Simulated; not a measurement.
# Electron bands of YSi₂, by element

YSi₂ (space group P6/mmm, No. 191); a = 3.850 Å and c = 4.140 Å. Computed with LDA (a plane-wave cutoff of 420 eV and 12 × 12 × 10 k-points). The size of the dots shows how much of each state lies on each element, as shares of the weight projected on atoms.

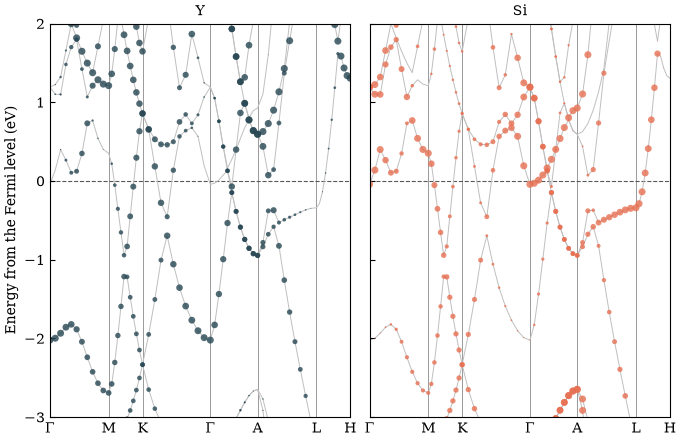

Within 0.3 eV of the Fermi level the states on these lines have 69 % of their weight on Si and 31 % on Y.

Run time: 4.4 s on 4 threads of AMD EPYC 7B13 (Zen 3), shared host (SCF, bands and DOS, LDA, YSi2, 3 atoms, k-mesh 12×12×10, cutoff 420 eV, dense mesh 18×18×14).
